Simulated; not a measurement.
# Energies of collinear orders in CaMn₂Bi₂

CaMn₂Bi₂ (space group P3̄m1, No. 164); a = 4.626 Å and c = 7.729 Å. Several collinear patterns were run to self-consistency, and a Heisenberg model was made from the exchange couplings of one of them. Level: PBEsol.

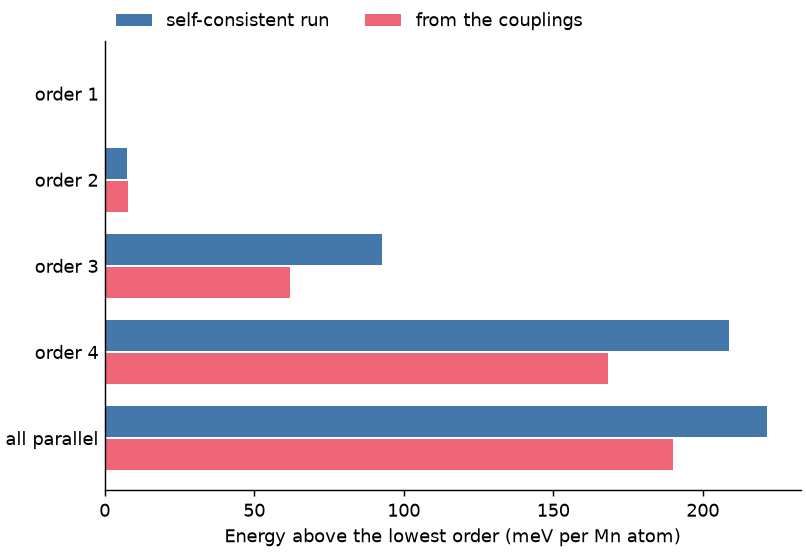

The table tells how many Mn neighbours at a given distance are antiparallel, for the strongest couplings that tell these orders apart (J in meV). Turning one neighbour from parallel to antiparallel adds 2J to the energy per atom. Other couplings, not listed, change the energies by up to 6.84 meV.

| order | of 3 at 3.26 Å (J = −29.2) | of 6 at 4.63 Å (J = −6.60) | of 3 at 7.93 Å (J = −1.55) | self-consistent (meV) | from couplings (meV) |
| --- | --- | --- | --- | --- | --- |
| order 1 | 3 | 0 | 3 | 0.00 | 0.00 |
| order 2 | 3 | 0 | 0 | 7.31 | 7.72 |
| order 3 | 1 | 4 | 3 | 92.8 | 62.0 |
| order 4 | 0 | 0 | 3 | 208.7 | 168.4 |
| all parallel | 0 | 0 | 0 | 221.6 | 190.0 |

Of the five collinear orders, order 1 is lowest, 7.31 meV under order 2. The parallel order costs the most, 221.6 meV. Other patterns weren't tried. The couplings, taken from small rotations in the lowest state, give these energies only roughly: they are off by up to 40.3 meV. The measured Néel temperature is about 150 K (arXiv:1907.09984), though the pattern of that order isn't compared here. The cell is a computed one from the Materials Project, not a measured one.

What the underlying runs cost (PBEsol, spin-polarised, CaMn2Bi2, cutoff 420 eV), all on 4 threads of Arm Neoverse V2, shared host:

| run | atoms | k-mesh | runs | wall time |
| --- | --- | --- | --- | --- |
| SCF | 5 | 10×10×6 | 2 | 19 to 29 s each |
| SCF | 10 | 10×10×3 | 2 | 17 to 19 s each |
| SCF | 10 | 10×5×6 | 1 | 50 s |
| SCF, exchange couplings and bands, from a saved state | 5 | 10×10×6 | 1 | 19 min |

Each time is that of one step. Some steps read the files of earlier runs, which need not all be listed here.
